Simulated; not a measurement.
# Relaxation around H on the O site in SrO

H on the O site in SrO, a crystal with space group Fm3̄m: charge state −1, in a supercell of 54 atoms whose total spin moment was set to 2 μB. The atoms were relaxed with r²SCAN.

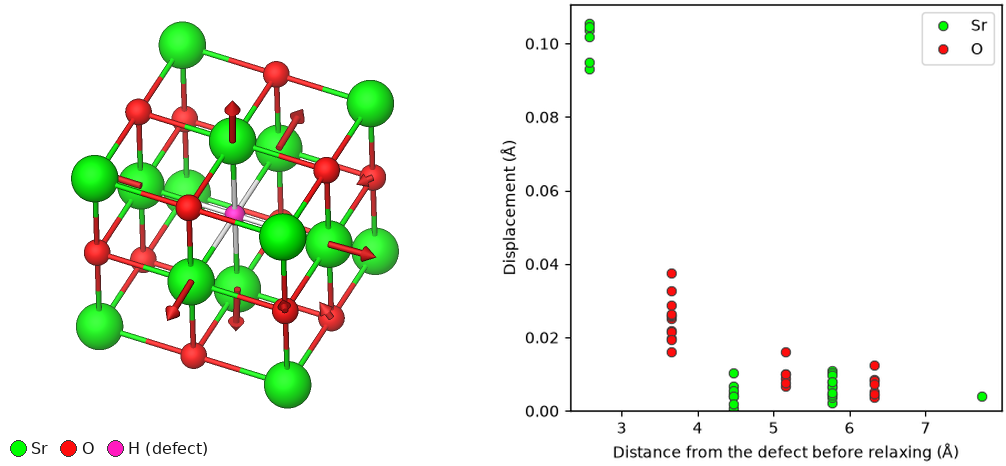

Left: the surroundings of the defect before relaxing, with arrows 14 times as long as the displacements. Right: how far each other atom moves.

The nearest neighbours of the H atom are six Sr. Their distance from it grows from 2.58 to 2.68 Å on average. The largest displacement of another atom is 0.11 Å; beyond 5.5 Å, half the shortest distance between a defect and its periodic image, no atom moves by more than 0.02 Å.

Run time: 7.6 min on 4 threads of Arm Neoverse V2, shared host (relaxation of atoms, r2SCAN, spin-polarised, Sr27HO26, 54 atoms, charge -1, k-mesh 1×1×1, cutoff 500 eV).
